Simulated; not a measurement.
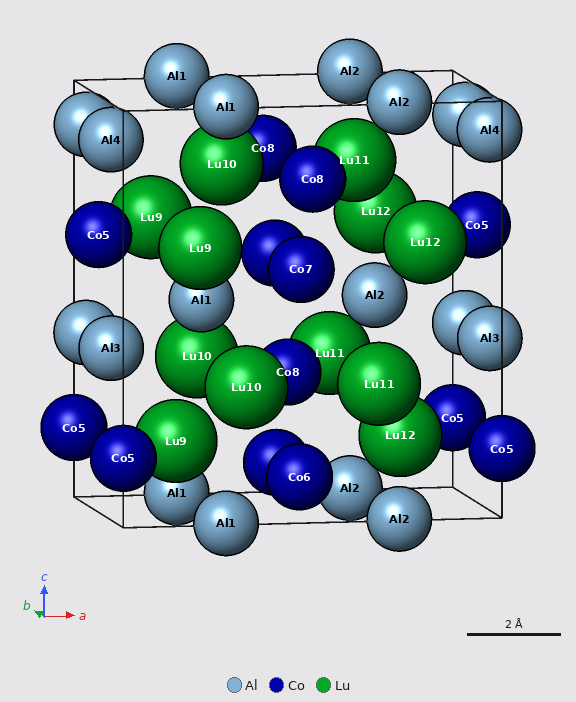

The structure (spheres-only view of the cell 2 times as large as that of the calculation, set on its symmetry axes, seen slightly off an axis; atoms are numbered from 1 in the order of the input). An atom can appear more than once, as a periodic image.

LuAlCo: single-point calculation (part 1 of 2)

LuAlCo (Amm2, 12 atoms in the cell), computed with DFT r2SCAN, scalar-relativistic, plane waves, PAW, spin-polarised.

The structure derives from a Materials Project entry. Figures and captions count atoms from 1; the log counts them from 0 in places.

Log
```
Lu: projections on atomic orbitals take those of the free atom [Kr 4d10] 4f14 5s2 5p6 5d1 6s2, of charge +0.00 (hamiltonian.pseudopotentials.projection_atoms); the dataset's partial waves leave at most 5.1e-5 of an orbital's norm unspanned inside its sphere
Engine: dft, aarch64-unknown-linux-gnu
Pseudopotentials: kind: paw
Pseudopotential: Al, paw, valence charge 3, recommended cutoff 500 eV (meta_gga), Al.paw
Pseudopotential: Co, paw, valence charge 17, recommended cutoff 500 eV (meta_gga), Co.paw
Pseudopotential: Lu, paw, valence charge 25, recommended cutoff 500 eV (meta_gga), Lu.paw
Functional definition: r2SCAN
  parameter k0 = 0.174
  parameter k1 = 0.065
  parameter a1 = 4.9479
  exchange = r2scan_x(k0 = k0, k1 = k1, a1 = a1)
  correlation = r2scan_c
Crystal: 12 atoms, lattice volume = 203.034 Å³
Basis set: ecut = 500 eV, 5163 PW (Γ), exchange–correlation on 256×160×160 points (64 copies of the dense FFT grid, shifted against one another)
Bands: 112, of which v1, the nominal top of the filled ones, is band 90 counted from 1 (89 counted from 0)
Symmetry: 4 space group operations
Space group: Amm2 (ITA 38), of the structure as read, at distance tolerance 5.9e-5 Å
Magnetic group: BNS 38.187 (UNI 285), of the structure as read, at distance tolerance 5.9e-5 Å
k-points: 14 of 32 (time reversal used)
Non-local potential: Al, projectors of the file, l = 0: 2, l = 1: 2, l = 2: 1
Non-local potential: Co, projectors of the file, l = 0: 3, l = 1: 2, l = 2: 3, l = 3: 1
Non-local potential: Lu, projectors of the file, l = 0: 3, l = 1: 2, l = 2: 2, l = 3: 3
PAW form: soft (Blöchl's): semilocal exchange-correlation on the pseudo side does not see the compensation charge
PAW frozen core: Al, regenerated for the run's functional (the file was generated under x = pbe(κ = 0.804, μ = 0.2195149727645171), c = pbe(β = 0.06672455060314922))
PAW frozen core: Co, regenerated for the run's functional (the file was generated under x = pbe(κ = 0.804, μ = 0.2195149727645171), c = pbe(β = 0.06672455060314922))
PAW frozen core: Lu, regenerated for the run's functional (the file was generated under x = pbe(κ = 0.804, μ = 0.2195149727645171), c = pbe(β = 0.06672455060314922))
PAW one-centre angular grid: Al, 302 points (default); XC on 160 Gauss nodes
PAW one-centre angular grid: Co, 590 points (default); XC on 160 Gauss nodes
PAW one-centre angular grid: Lu, 974 points (default); XC on 160 Gauss nodes
Initial density: superposition of atomic densities (chi_scale 0.1, normalization cell)
Starting moments: Σ|m| = 6 μB on 4 of 12 sites
Initial wavefunctions: pseudopotential atomic-orbital guess
Functional: x = r2scan, c = r2scan; τ floored in thin density (d = 2e-4 eV/Å³)
SCF iter   1: F=-81592.636809 eV  HF=-81672.307624 eV  |F-HF|=7.97e1  |Δ(HF+E_count)|=         —  Δρ=1.39e-1 (↑3.96e-2 ↓1.39e-1)  dr2=8.97e1  dr2_τ=4.35e-1  dr2_m=5.12e0  M=1.736 μB ∫|m|=2.582 μB  β_m=0.30  ethr=3.10e-3  ⟨swp⟩=7.1  Hψ=14310  notcnv=0  defer=47
preconditioner: auto → Kerker (q_TF=auto, 2.674 Å⁻¹)  [metal: Δε(μ)=0.028 eV  Ē_g=10.541 eV  σ=0.100 eV  W_gap=0.16  n_scr=66 (ndim 8)  ℏωp=30.8 eV  f_vac=0.000  D(μ)=4.81/eV (n_scr^D=34)]
spin=Collinear: Kerker preconditioning applied to the charge; magnetization (m = ρ↑ − ρ↓) channel mixes plain (no charge-response kernel on spin).
SCF iter   2: F=-81638.481321 eV  HF=-81669.953651 eV  |F-HF|=3.15e1  |Δ(HF+E_count)|=    2.35e0  Δρ=1.00e-1 (↑7.50e-2 ↓1.00e-1)  dr2=3.60e1  dr2_τ=1.21e-1  dr2_m=4.38e-1  M=4.555 μB ∫|m|=5.931 μB  β_m=1.00  ethr=3.10e-3  ⟨swp⟩=4.0  Hψ=6934  notcnv=0  defer=367  κ⁻¹=1.0e0(r=1)
SCF iter   3: F=-81653.520177 eV  HF=-81668.088936 eV  |F-HF|=1.46e1  |Δ(HF+E_count)|=    1.86e0  Δρ=5.50e-2 (↑1.46e-2 ↓5.50e-2)  dr2=1.70e1  dr2_τ=2.63e-1  dr2_m=1.55e0  M=2.572 μB ∫|m|=4.479 μB  β_m=0.30  ethr=3.10e-3  ⟨swp⟩=3.5  Hψ=7040  notcnv=0  defer=339  κ⁻¹=2.3e-3(r=2)
SCF iter   4: F=-81662.847741 eV  HF=-81667.305736 eV  |F-HF|=4.46e0  |Δ(HF+E_count)|=   7.83e-1  Δρ=3.35e-2 (↑1.66e-2 ↓3.35e-2)  dr2=5.74e0  dr2_τ=4.08e-2  dr2_m=3.76e-1  M=3.023 μB ∫|m|=4.826 μB  β_m=0.30  ethr=3.10e-3  ⟨swp⟩=2.4  Hψ=4336  notcnv=0  defer=353  κ⁻¹=1.1e-3(r=3)
SCF iter   5: F=-81657.088285 eV  HF=-81667.327382 eV  |F-HF|=1.02e1  |Δ(HF+E_count)|=   2.16e-2  Δρ=5.63e-2 (↑2.13e-2 ↓5.63e-2)  dr2=1.27e1  dr2_τ=6.78e-2  dr2_m=6.00e-1  M=4.186 μB ∫|m|=6.427 μB  β_m=1.00  ethr=3.10e-3  ⟨swp⟩=3.8  Hψ=5318  notcnv=0  defer=353  κ⁻¹=2.0e-4(r=4)
SCF iter   6: F=-81665.530137 eV  HF=-81666.946083 eV  |F-HF|=1.42e0  |Δ(HF+E_count)|=   3.81e-1  Δρ=1.74e-2 (↑1.70e-2 ↓1.74e-2)  dr2=2.18e0  dr2_τ=7.04e-2  dr2_m=5.21e-2  M=3.847 μB ∫|m|=6.440 μB  β_m=0.30  ethr=3.10e-3  ⟨swp⟩=2.2  Hψ=5223  notcnv=0  defer=347  κ⁻¹=2.0e-4(r=5)
SCF iter   7: F=-81665.399920 eV  HF=-81667.065363 eV  |F-HF|=1.67e0  |Δ(HF+E_count)|=   1.19e-1  Δρ=1.73e-2 (↑1.40e-2 ↓1.73e-2)  dr2=2.32e0  dr2_τ=1.87e-2  dr2_m=9.25e-3  M=3.944 μB ∫|m|=6.611 μB  β_m=1.20  ethr=1.21e-3  ⟨swp⟩=2.0  Hψ=3548  notcnv=0  defer=347
Mixer restart at iter 7: flushing history
spin-set hold released at iteration 7 (site moments contracting): the magnetisation degrees of freedom join the quasi-Newton model from the next iteration; the mixer history was flushed
SCF iter   8: F=-81664.414012 eV  HF=-81667.169795 eV  |F-HF|=2.76e0  |Δ(HF+E_count)|=   1.04e-1  Δρ=3.29e-2 (↑7.10e-3 ↓3.29e-2)  dr2=2.86e0  dr2_τ=9.18e-3  dr2_m=3.61e-1  M=3.424 μB ∫|m|=6.274 μB  β_m=1.20  ethr=1.21e-3  ⟨swp⟩=2.2  Hψ=4003  notcnv=0  defer=347  κ⁻¹=1.0e0(r=1)
SCF iter   9: F=-81666.016769 eV  HF=-81667.122395 eV  |F-HF|=1.11e0  |Δ(HF+E_count)|=   4.74e-2  Δρ=1.87e-2 (↑3.88e-3 ↓1.87e-2)  dr2=1.28e0  dr2_τ=2.56e-3  dr2_m=1.18e-1  M=3.651 μB ∫|m|=6.575 μB  β_m=1.20  ethr=1.21e-3  ⟨swp⟩=2.1  Hψ=4397  notcnv=0  defer=341  κ⁻¹=3.7e-2(r=2)
SCF iter  10: F=-81666.810350 eV  HF=-81667.118966 eV  |F-HF|=3.09e-1  |Δ(HF+E_count)|=   3.43e-3  Δρ=1.06e-2 (↑3.03e-3 ↓1.06e-2)  dr2=4.44e-1  dr2_τ=8.97e-4  dr2_m=3.46e-2  M=3.742 μB ∫|m|=6.704 μB  β_m=1.20  ethr=7.13e-4  ⟨swp⟩=2.0  Hψ=3282  notcnv=0  defer=341  κ⁻¹=1.9e-3(r=3)
SCF iter  11: F=-81666.875710 eV  HF=-81667.124158 eV  |F-HF|=2.48e-1  |Δ(HF+E_count)|=   5.19e-3  Δρ=8.95e-3 (↑2.85e-3 ↓8.95e-3)  dr2=3.44e-1  dr2_τ=6.25e-4  dr2_m=2.17e-2  M=3.754 μB ∫|m|=6.765 μB  β_m=1.20  ethr=2.47e-4  ⟨swp⟩=1.3  Hψ=3045  notcnv=0  defer=341  κ⁻¹=3.9e-4(r=4)
SCF iter  12: F=-81666.990743 eV  HF=-81667.128724 eV  |F-HF|=1.38e-1  |Δ(HF+E_count)|=   4.57e-3  Δρ=6.65e-3 (↑2.08e-3 ↓6.65e-3)  dr2=1.91e-1  dr2_τ=3.73e-4  dr2_m=1.31e-2  M=3.747 μB ∫|m|=6.805 μB  β_m=1.20  ethr=1.91e-4  ⟨swp⟩=1.2  Hψ=2964  notcnv=0  defer=341  κ⁻¹=1.0e-4(r=5)
SCF iter  13: F=-81667.099174 eV  HF=-81667.156879 eV  |F-HF|=5.77e-2  |Δ(HF+E_count)|=   2.82e-2  Δρ=4.72e-3 (↑3.65e-3 ↓4.72e-3)  dr2=1.01e-1  dr2_τ=3.30e-4  dr2_m=1.07e-3  M=3.763 μB ∫|m|=6.937 μB  β_m=1.20  ethr=1.06e-4  ⟨swp⟩=2.1  Hψ=4276  notcnv=0  defer=340  κ⁻¹=3.8e-5(r=6)
SCF iter  14: F=-81667.131885 eV  HF=-81667.162535 eV  |F-HF|=3.07e-2  |Δ(HF+E_count)|=   5.66e-3  Δρ=3.66e-3 (↑2.79e-3 ↓3.66e-3)  dr2=6.07e-2  dr2_τ=2.24e-4  dr2_m=4.31e-4  M=3.816 μB ∫|m|=6.987 μB  β_m=1.20  ethr=5.60e-5  ⟨swp⟩=1.4  Hψ=3595  notcnv=0  defer=338  κ⁻¹=1.3e-5(r=7)
SCF iter  15: F=-81667.173345 eV  HF=-81667.170733 eV  |F-HF|=2.61e-3  |Δ(HF+E_count)|=   8.20e-3  Δρ=9.06e-4 (↑8.38e-4 ↓9.06e-4)  dr2=2.71e-3  dr2_τ=3.52e-5  dr2_m=1.57e-4  M=3.924 μB ∫|m|=7.112 μB  β_m=1.20  ethr=3.37e-5  ⟨swp⟩=1.9  Hψ=3604  notcnv=0  defer=338  κ⁻¹=5.1e-6(r=8)
SCF iter  16: F=-81667.160161 eV  HF=-81667.174913 eV  |F-HF|=1.48e-2  |Δ(HF+E_count)|=   4.18e-3  Δρ=2.50e-3 (↑6.45e-4 ↓2.50e-3)  dr2=2.24e-2  dr2_τ=5.80e-5  dr2_m=1.85e-3  M=3.967 μB ∫|m|=7.204 μB  β_m=1.20  ethr=1.51e-6  ⟨swp⟩=2.8  Hψ=5542  notcnv=0  defer=338  κ⁻¹=1.3e-5(r=8)
SCF iter  17: F=-81667.164115 eV  HF=-81667.180610 eV  |F-HF|=1.65e-2  |Δ(HF+E_count)|=   5.70e-3  Δρ=2.52e-3 (↑5.48e-4 ↓2.52e-3)  dr2=2.35e-2  dr2_τ=5.00e-5  dr2_m=2.09e-3  M=4.018 μB ∫|m|=7.332 μB  β_m=1.20  ethr=1.51e-6  ⟨swp⟩=2.0  Hψ=5452  notcnv=0  defer=338  κ⁻¹=8.5e-5(r=8)
SCF iter  18: F=-81667.178357 eV  HF=-81667.181737 eV  |F-HF|=3.38e-3  |Δ(HF+E_count)|=   1.13e-3  Δρ=1.13e-3 (↑3.45e-4 ↓1.13e-3)  dr2=5.05e-3  dr2_τ=1.27e-5  dr2_m=4.20e-4  M=4.036 μB ∫|m|=7.372 μB  β_m=1.20  ethr=1.51e-6  ⟨swp⟩=2.0  Hψ=4985  notcnv=0  defer=338  κ⁻¹=1.2e-4(r=8)
SCF iter  19: F=-81667.182785 eV  HF=-81667.182414 eV  |F-HF|=3.71e-4  |Δ(HF+E_count)|=   6.77e-4  Δρ=5.59e-4 (↑5.02e-4 ↓5.59e-4)  dr2=9.88e-4  dr2_τ=1.14e-5  dr2_m=6.11e-5  M=4.047 μB ∫|m|=7.402 μB  β_m=1.20  ethr=1.51e-6  ⟨swp⟩=2.0  Hψ=5462  notcnv=0  defer=338  κ⁻¹=8.8e-5(r=8)
SCF iter  20: F=-81667.183074 eV  HF=-81667.183267 eV  |F-HF|=1.93e-4  |Δ(HF+E_count)|=   8.53e-4  Δρ=6.14e-4 (↑3.80e-4 ↓6.14e-4)  dr2=1.15e-3  dr2_τ=7.06e-6  dr2_m=4.13e-5  M=4.067 μB ∫|m|=7.450 μB  β_m=1.20  ethr=5.49e-7  ⟨swp⟩=2.0  Hψ=5447  notcnv=0  defer=338  κ⁻¹=8.6e-5(r=8)
SCF iter  21: F=-81667.183765 eV  HF=-81667.183658 eV  |F-HF|=1.07e-4  |Δ(HF+E_count)|=   3.91e-4  Δρ=2.24e-4 (↑1.35e-4 ↓2.24e-4)  dr2=9.15e-5  dr2_τ=8.64e-7  dr2_m=2.09e-5  M=4.073 μB ∫|m|=7.458 μB  β_m=1.20  ethr=5.49e-7  ⟨swp⟩=2.0  Hψ=5490  notcnv=0  defer=338  κ⁻¹=5.1e-4(r=8)
SCF iter  22: F=-81667.184157 eV  HF=-81667.184058 eV  |F-HF|=9.94e-5  |Δ(HF+E_count)|=   4.00e-4  Δρ=2.03e-4 (↑1.07e-4 ↓2.03e-4)  dr2=5.83e-5  dr2_τ=7.07e-7  dr2_m=1.73e-5  M=4.070 μB ∫|m|=7.455 μB  β_m=1.20  ethr=5.08e-8  ⟨swp⟩=2.0  Hψ=5496  notcnv=0  defer=338  κ⁻¹=3.8e-5(r=8)
SCF iter  23: F=-81667.184253 eV  HF=-81667.184227 eV  |F-HF|=2.63e-5  |Δ(HF+E_count)|=   1.69e-4  Δρ=1.94e-4 (↑8.73e-5 ↓1.94e-4)  dr2=8.78e-5  dr2_τ=4.89e-7  dr2_m=9.40e-6  M=4.074 μB ∫|m|=7.472 μB  β_m=1.20  ethr=3.24e-8  ⟨swp⟩=2.1  Hψ=5324  notcnv=0  defer=338  κ⁻¹=1.0e-4(r=8)
SCF iter  24: F=-81667.184379 eV  HF=-81667.184356 eV  |F-HF|=2.29e-5  |Δ(HF+E_count)|=   1.30e-4  Δρ=1.19e-4 (↑5.94e-5 ↓1.19e-4)  dr2=2.62e-5  dr2_τ=3.11e-7  dr2_m=3.06e-6  M=4.075 μB ∫|m|=7.479 μB  β_m=1.20  ethr=3.24e-8  ⟨swp⟩=2.0  Hψ=5374  notcnv=0  defer=338  κ⁻¹=7.9e-5(r=8)
SCF iter  25: F=-81667.184439 eV  HF=-81667.184429 eV  |F-HF|=1.03e-5  |Δ(HF+E_count)|=   7.27e-5  Δρ=7.68e-5 (↑4.07e-5 ↓7.68e-5)  dr2=1.23e-5  dr2_τ=1.16e-7  dr2_m=1.03e-6  M=4.076 μB ∫|m|=7.486 μB  β_m=1.20  ethr=1.45e-8  ⟨swp⟩=2.5  Hψ=5765  notcnv=0  defer=338  κ⁻¹=5.0e-5(r=8)
SCF iter  26: F=-81667.184471 eV  HF=-81667.184467 eV  |F-HF|=3.58e-6  |Δ(HF+E_count)|=   3.82e-5  Δρ=6.14e-5 (↑2.95e-5 ↓6.14e-5)  dr2=8.52e-6  dr2_τ=5.11e-8  dr2_m=1.03e-6  M=4.078 μB ∫|m|=7.492 μB  β_m=1.20  ethr=6.86e-9  ⟨swp⟩=2.9  Hψ=6036  notcnv=0  defer=338  κ⁻¹=8.9e-5(r=8)
SCF iter  27: F=-81667.184473 eV  HF=-81667.184467 eV  |F-HF|=5.94e-6  |Δ(HF+E_count)|=   2.25e-7  Δρ=5.76e-5 (↑2.70e-5 ↓5.76e-5)  dr2=6.10e-6  dr2_τ=4.76e-8  dr2_m=7.67e-7  M=4.077 μB ∫|m|=7.491 μB  β_m=1.20  ethr=4.74e-9  ⟨swp⟩=2.0  Hψ=3925  notcnv=0  defer=338  κ⁻¹=9.5e-5(r=8)
SCF iter  28: F=-81667.184487 eV  HF=-81667.184484 eV  |F-HF|=2.86e-6  |Δ(HF+E_count)|=   1.69e-5  Δρ=5.11e-5 (↑2.29e-5 ↓5.11e-5)  dr2=5.32e-6  dr2_τ=3.79e-8  dr2_m=7.03e-7  M=4.076 μB ∫|m|=7.491 μB  β_m=1.20  ethr=3.39e-9  ⟨swp⟩=2.0  Hψ=5334  notcnv=0  defer=338  κ⁻¹=4.2e-5(r=8)
SCF iter  29: F=-81667.184492 eV  HF=-81667.184489 eV  |F-HF|=3.13e-6  |Δ(HF+E_count)|=   4.86e-6  Δρ=4.25e-5 (↑2.23e-5 ↓4.25e-5)  dr2=3.35e-6  dr2_τ=2.48e-8  dr2_m=5.00e-7  M=4.075 μB ∫|m|=7.489 μB  β_m=1.20  ethr=2.95e-9  ⟨swp⟩=2.0  Hψ=3887  notcnv=0  defer=338  κ⁻¹=9.1e-4(r=8)
SCF iter  30: F=-81667.184501 eV  HF=-81667.184499 eV  |F-HF|=2.12e-6  |Δ(HF+E_count)|=   9.97e-6  Δρ=3.55e-5 (↑1.97e-5 ↓3.55e-5)  dr2=2.51e-6  dr2_τ=1.86e-8  dr2_m=3.92e-7  M=4.073 μB ∫|m|=7.488 μB  β_m=1.20  ethr=1.86e-9  ⟨swp⟩=2.3  Hψ=5339  notcnv=0  defer=338  κ⁻¹=6.4e-4(r=8)
SCF iter  31: F=-81667.184509 eV  HF=-81667.184508 eV  |F-HF|=1.28e-6  |Δ(HF+E_count)|=   9.25e-6  Δρ=2.83e-5 (↑1.64e-5 ↓2.83e-5)  dr2=1.62e-6  dr2_τ=1.38e-8  dr2_m=2.38e-7  M=4.070 μB ∫|m|=7.485 μB  β_m=1.20  ethr=1.39e-9  ⟨swp⟩=2.9  Hψ=5907  notcnv=0  defer=338  κ⁻¹=3.2e-4(r=8)
SCF iter  32: F=-81667.184511 eV  HF=-81667.184509 eV  |F-HF|=1.50e-6  |Δ(HF+E_count)|=   1.32e-6  Δρ=2.62e-5 (↑1.48e-5 ↓2.62e-5)  dr2=1.21e-6  dr2_τ=1.32e-8  dr2_m=1.56e-7  M=4.070 μB ∫|m|=7.483 μB  β_m=1.20  ethr=9.02e-10  ⟨swp⟩=2.0  Hψ=4783  notcnv=0  defer=338  κ⁻¹=1.4e-3(r=8)
SCF iter  33: F=-81667.184519 eV  HF=-81667.184519 eV  |F-HF|=4.76e-7  |Δ(HF+E_count)|=   9.60e-6  Δρ=1.52e-5 (↑1.09e-5 ↓1.52e-5)  dr2=5.99e-7  dr2_τ=5.71e-9  dr2_m=8.75e-8  M=4.065 μB ∫|m|=7.480 μB  β_m=1.20  ethr=6.70e-10  ⟨swp⟩=3.0  Hψ=7344  notcnv=0  defer=338  κ⁻¹=6.9e-4(r=8)
SCF iter  34: F=-81667.184520 eV  HF=-81667.184519 eV  |F-HF|=1.94e-7  |Δ(HF+E_count)|=   7.20e-7  Δρ=1.44e-5 (↑8.34e-6 ↓1.44e-5)  dr2=4.90e-7  dr2_τ=5.59e-9  dr2_m=4.62e-8  M=4.065 μB ∫|m|=7.479 μB  β_m=1.20  ethr=3.33e-10  ⟨swp⟩=2.5  Hψ=5372  notcnv=0  defer=338  κ⁻¹=1.8e-3(r=8)
SCF iter  35: F=-81667.184521 eV  HF=-81667.184520 eV  |F-HF|=3.05e-7  |Δ(HF+E_count)|=   8.13e-7  Δρ=1.07e-5 (↑6.83e-6 ↓1.07e-5)  dr2=2.47e-7  dr2_τ=2.37e-9  dr2_m=2.42e-8  M=4.063 μB ∫|m|=7.476 μB  β_m=1.20  ethr=2.72e-10  ⟨swp⟩=2.8  Hψ=6325  notcnv=0  defer=338  κ⁻¹=2.2e-3(r=8)
SCF iter  36: F=-81667.184521 eV  HF=-81667.184520 eV  |F-HF|=2.95e-7  |Δ(HF+E_count)|=   7.12e-8  Δρ=8.11e-6 (↑6.27e-6 ↓8.11e-6)  dr2=1.23e-7  dr2_τ=1.61e-9  dr2_m=6.62e-9  M=4.064 μB ∫|m|=7.477 μB  β_m=1.20  ethr=1.37e-10  ⟨swp⟩=2.0  Hψ=5330  notcnv=0  defer=338  κ⁻¹=3.5e-3(r=8)
SCF iter  37: F=-81667.184521 eV  HF=-81667.184521 eV  |F-HF|=2.56e-8  |Δ(HF+E_count)|=   1.02e-6  Δρ=7.45e-6 (↑3.31e-6 ↓7.45e-6)  dr2=1.57e-7  dr2_τ=9.27e-10  dr2_m=1.68e-8  M=4.063 μB ∫|m|=7.476 μB  β_m=1.20  ethr=5.56e-11  ⟨swp⟩=15.3  Hψ=22480  notcnv=0  κ⁻¹=6.9e-3(r=8)
SCF iter  38: F=-81667.184522 eV  HF=-81667.184522 eV  |F-HF|=2.04e-8  |Δ(HF+E_count)|=   2.08e-7  Δρ=2.54e-6 (↑1.97e-6 ↓2.54e-6)  dr2=1.59e-8  dr2_τ=4.42e-10  dr2_m=5.11e-10  M=4.063 μB ∫|m|=7.477 μB  ethr=5.56e-11  ⟨swp⟩=3.0  Hψ=13513  notcnv=0
SCF 1 converged in 38 iterations: F = -81667.184522 eV  dr2 = 1.59e-8
  greatest PAW one-centre occupation: 1.004 electrons in one spin orbital (limit 2), on the Co atom at site 4 (counted from 0), in its partial waves of l = 1
```

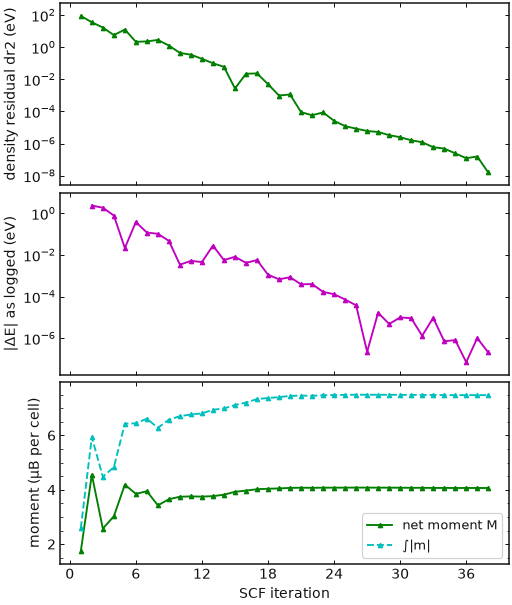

Convergence of the self-consistent field: density residual dr2, size of the energy change and magnetic moment against the SCF iteration. The residual falls unevenly and jumps up by a factor of two or more 2 times on the way down. The net moment goes from 1.7 to 4.1 μB per cell.

Run time: the r2SCAN single point behind this (12 atoms in its input) took 58 s of wall time on 8 threads of Arm Neoverse V2, with a peak memory of 2 GiB. Launch command: `dft run input.yaml --threads 8 --pin off --max-ram 14336MiB --backend cpu --events-out ev --progress --plain --runs-dir out`. The host was shared with other jobs. The program was a development build.
